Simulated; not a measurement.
## Run report: NaTl, single-point calculation

The run: single-point calculation of NaTl (Fd-3m, 4 atoms in the cell). Method and program: DFT, r2SCAN, plane waves, PAW, no spin polarisation.

The structure derives from an entry of the Crystallography Open Database.

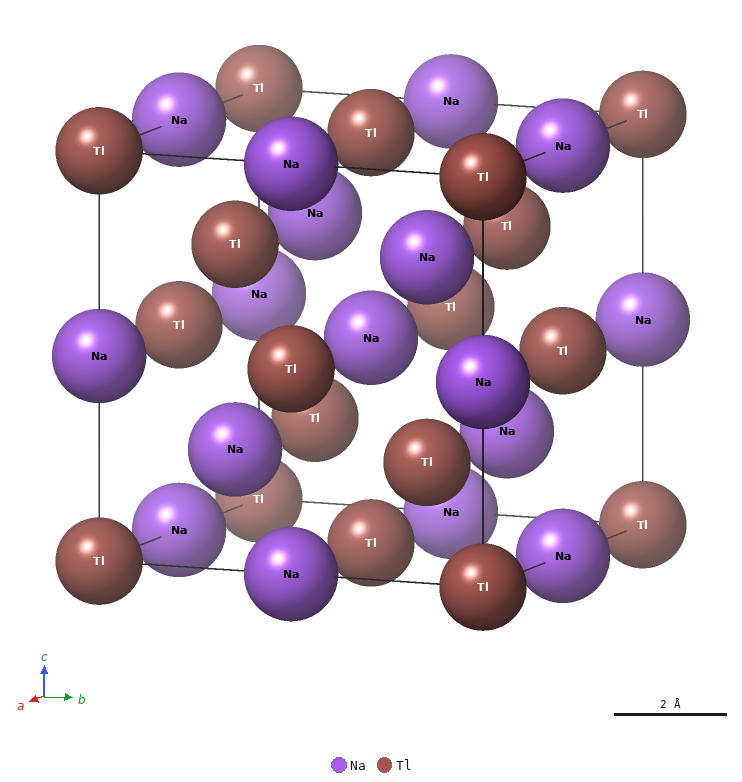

**Figure 1.** The input geometry (spheres-only view of the cell 4 times as large as that of the calculation, set on its symmetry axes, seen slightly off an axis). An atom can appear more than once, as a periodic image.

**Input file**
```yaml
crystal:
  lattice:
    - [0.0, 3.7353000816, 3.7353000816]
    - [3.7353000816, 0.0, 3.7353000816]
    - [3.7353000816, 3.7353000816, 0.0]
  atoms:
    - { symbol: Na, position: [0.5, 0.5, 0.5] }
    - { symbol: Na, position: [0.75, 0.75, 0.75] }
    - { symbol: Tl, position: [0.0, 0.0, 0.0] }
    - { symbol: Tl, position: [0.25, 0.25, 0.25] }
basis:
  ecutwfc: 500
  ecutrho_ratio: 4
kpoints:
  mp_grid: { grid: [8, 8, 8] }
hamiltonian:
  xc: r2scan
scf:
  occupations: { method: gaussian, width: 0.05 }
  n_extra_bands: 2
output:
  forces: true
  stress: true
```

Machine: 4 threads of Arm Neoverse V1, 24 GiB of memory available, shared host.

Launched with:
```bash
dft run input.yaml --threads 4 --pin off --max-ram 9216MiB --backend cpu --events-out ev --progress --plain --runs-dir out
```

**The program's output**
```
scf.n_extra_bands = 2 over 22 filled bands (N_el = 44.0): the run solves 24 bands
Engine: dft, aarch64-unknown-linux-gnu
Pseudopotentials: kind: paw
Pseudopotential: Na, paw, valence charge 9, recommended cutoff 500 eV (meta_gga), Na.paw
Pseudopotential: Tl, paw, valence charge 13, recommended cutoff 500 eV (meta_gga), Tl.paw
Functional definition: r2SCAN
  parameter k0 = 0.174
  parameter k1 = 0.065
  parameter a1 = 4.9479
  exchange = r2scan_x(k0 = k0, k1 = k1, a1 = a1)
  correlation = r2scan_c
Crystal: 4 atoms, lattice volume = 104.233 Å³
Basis set: ecut = 500 eV, 2685 PW (Γ), exchange–correlation on 160×160×160 points (64 copies of the dense FFT grid, shifted against one another)
Bands: 24, of which v1, the nominal top of the filled ones, is band 22 counted from 1 (21 counted from 0)
Symmetry: 48 space group operations
Space group: Fd-3m (ITA 227), of the structure as read, at distance tolerance 4.7e-5 Å
k-points: 29 of 512
Non-local potential: Na, projectors of the file, l = 0: 3, l = 1: 2, l = 2: 1
Non-local potential: Tl, projectors of the file, l = 0: 2, l = 1: 2, l = 2: 2, l = 3: 1
PAW form: soft (Blöchl's): semilocal exchange-correlation on the pseudo side does not see the compensation charge
PAW frozen core: Na, regenerated for the run's functional (the file was generated under x = pbe(κ = 0.804, μ = 0.2195149727645171), c = pbe(β = 0.06672455060314922))
PAW frozen core: Tl, regenerated for the run's functional (the file was generated under x = pbe(κ = 0.804, μ = 0.2195149727645171), c = pbe(β = 0.06672455060314922))
PAW one-centre angular grid: Na, 302 points (default); XC on 339 of its mesh's 2595 points in the sphere
PAW one-centre angular grid: Tl, 590 points (default); XC on 160 Gauss nodes
Initial density: superposition of atomic densities (neutral atoms: chi_scale 0, normalization atom), corrected by the library's trained network
Initial wavefunctions: pseudopotential atomic-orbital guess
Functional: x = r2scan, c = r2scan; τ floored in thin density (d = 2e-4 eV/Å³)
SCF iter   1: F=—  HF=-25895.051969 eV  |F-HF|=—  |Δ(HF+E_count)|=         —  Δρ=9.08e-3  dr2=6.41e-2  dr2_τ=2.18e-2  ethr=1.77e-3  ⟨swp⟩=6.1  Hψ=2822  notcnv=0
preconditioner: auto → none  [insulator: Δε(μ)=0.063 eV  Ē_g=11.355 eV  σ=0.050 eV  W_gap=0.62  n_scr=14 (ndim 8)  ℏωp=19.2 eV  f_vac=0.000  D(μ)=1.02/eV (n_scr^D=0)  ε∞_Penn≈3.9]
SCF iter   2: F=—  HF=-25895.058488 eV  |F-HF|=—  |Δ(HF+E_count)|=   6.52e-3  Δρ=2.17e-3  dr2=3.73e-3  dr2_τ=1.86e-3  ethr=1.46e-4  ⟨swp⟩=2.0  Hψ=1567  notcnv=0
SCF iter   3: F=—  HF=-25895.060556 eV  |F-HF|=—  |Δ(HF+E_count)|=   2.07e-3  Δρ=1.01e-3  dr2=7.57e-4  dr2_τ=7.91e-5  ethr=8.47e-6  ⟨swp⟩=3.0  Hψ=1346  notcnv=0
SCF iter   4: F=—  HF=-25895.061073 eV  |F-HF|=—  |Δ(HF+E_count)|=   5.17e-4  Δρ=1.54e-4  dr2=2.58e-5  dr2_τ=1.88e-6  ethr=1.72e-6  ⟨swp⟩=3.0  Hψ=1333  notcnv=0
SCF iter   5: F=—  HF=-25895.061073 eV  |F-HF|=—  |Δ(HF+E_count)|=   3.69e-7  Δρ=3.79e-5  dr2=7.78e-7  dr2_τ=7.40e-8  ethr=5.86e-8  ⟨swp⟩=2.0  Hψ=1337  notcnv=0
SCF iter   6: F=-25895.061075 eV  HF=-25895.061075 eV  |F-HF|=2.06e-8  |Δ(HF+E_count)|=   1.41e-6  Δρ=5.46e-6  dr2=2.84e-8  dr2_τ=2.56e-9  ethr=2.27e-10  ⟨swp⟩=7.0  Hψ=3144  notcnv=0
SCF 1 converged in 6 iterations: F = -25895.061075 eV  dr2 = 2.84e-8
  greatest PAW one-centre occupation: 1.000 electrons in one spin orbital (limit 2), on the Na atom at site 1 (counted from 0), in its partial waves of l = 0
```

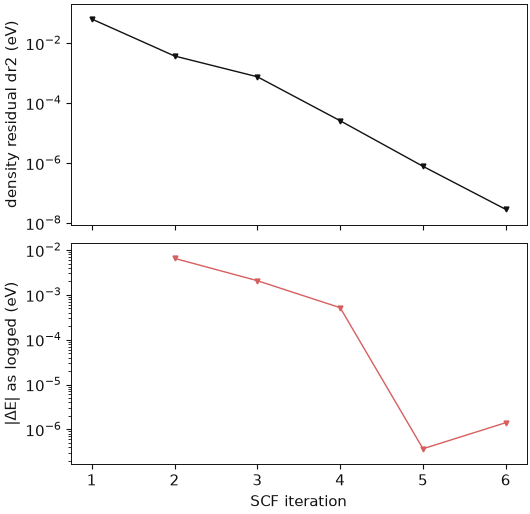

**Figure 2.** Convergence of the self-consistent field: density residual dr2 and size of the energy change against the SCF iteration. The residual falls at every step.

```
SCF converged after 6 iterations
Free energy (F): -25895.061075 eV
Harris-Foulkes:  -25895.061075 eV  (|F-HF|=2.06e-8)
Internal energy: -25895.060278 eV  (E = F + TS)
E sigma→0 (E₀):  -25895.060676 eV
Entropy (-TS):   -0.000797 eV (-0.199 meV/atom)
Fermi energy:    7.751004 eV
--- Per-component energies (eV) ---
  E_band       = -475.037895
  E_kinetic    = 912.964321
  E_local      = -4395.382111  (includes V_loc(G=0)·N_el)
  E_nonlocal   = 865.262157
  E_hartree    = 1600.579395
  E_xc         = -509.008772
  E_vxc        = -423.041708  (∫ρ·V_xc dr)
  E_paw        = -20922.514867  (= ΣΔE_a)
  E_vpaw       = -670.531950  (= ΣTr[D̂ρ^β])
  E_aug_tail   = 0.000030  (compensation charges beyond the density's cutoff)
  E_vtau       = 34.537253  (kinetic-family band-sum trace: ∫τ·v_τ [+ j·A + Jᵃ·Aᵃ] dr)
  E_ewald      = -3448.987418
  E_core_change = 2.026987  (= ΣΔE_core)
  E_smearing   = -0.000797  (= −TS)
  E_closure    = -0.000000  (closes the sum)
  Σ components = -25895.061075   (vs F -25895.061075, Δ=0.00e0)
--- Forces (eV/Å), atoms counted from 1 ---
  atom   1  Na     0.00000000    -0.00000000     0.00000000
  atom   2  Na     0.00000000     0.00000000     0.00000000
  atom   3  Tl    -0.00000000    -0.00000000     0.00000000
  atom   4  Tl    -0.00000000    -0.00000000     0.00000000
  max |Σ_I F_I| component: 2.54e-17 eV/Å
--- Stress (GPa, compression-positive) ---
        0.063188       0.000000      -0.000000
       -0.000000       0.063188      -0.000000
        0.000000      -0.000000       0.063188
  P = ⅓ Tr σ = 0.0632 GPa (0.632 kbar)
--- Band table (eV; the first three rows and the last of 29) ---
  k-point 0: bands = ["-48.0984", "-48.0906", "-18.5313", "-18.5313", "-18.5313", "-18.4957", "-18.4957", "-18.4957", "-4.6719", "-4.6719", "-4.6719", "-4.6458", "-4.6458", "-4.2625", "-4.2625", "-4.2625", "-4.1912", "-4.1912", "-1.6934", "4.9138", "8.5181", "8.5181", "8.5181", "9.4540"]
  k-point 1: bands = ["-48.0981", "-48.0908", "-18.5320", "-18.5320", "-18.5314", "-18.4959", "-18.4950", "-18.4950", "-4.6940", "-4.6940", "-4.6717", "-4.6166", "-4.6166", "-4.2737", "-4.2737", "-4.2708", "-4.1829", "-4.1829", "-1.5646", "4.4683", "7.7890", "8.1540", "8.1540", "9.8633"]
  k-point 2: bands = ["-48.0975", "-48.0914", "-18.5337", "-18.5337", "-18.5316", "-18.4963", "-18.4935", "-18.4935", "-4.7117", "-4.7117", "-4.6710", "-4.5848", "-4.5848", "-4.2912", "-4.2889", "-4.2889", "-4.1716", "-4.1716", "-1.1945", "3.4408", "7.0512", "7.6779", "7.6779", "10.2520"]
  k-point 28: bands = ["-48.0945", "-48.0945", "-18.5404", "-18.5404", "-18.5140", "-18.5140", "-18.4874", "-18.4874", "-4.7658", "-4.7658", "-4.5477", "-4.5477", "-4.4367", "-4.4367", "-4.3735", "-4.3735", "-4.1116", "-4.1116", "0.8467", "0.8467", "5.2947", "5.2947", "9.8287", "9.8287"]
```

**Key numbers**

- outcome: converged
- space group (tolerance 0.01 Å): Fd-3m (227)
- electrons treated: 44
- free energy: −25895.0611 eV
- Fermi energy: 7.751 eV
- pressure: 0.06 GPa
- largest force (length of the vector): under 0.001 eV/Å
- wall time: 3.3 s (CPU time 12 s)
- peak memory: 0.7 GiB

**Remarks**

Settings chosen away from the usual ones: scf.n_extra_bands = 2. Spin–orbit coupling is left out, which matters for Tl.
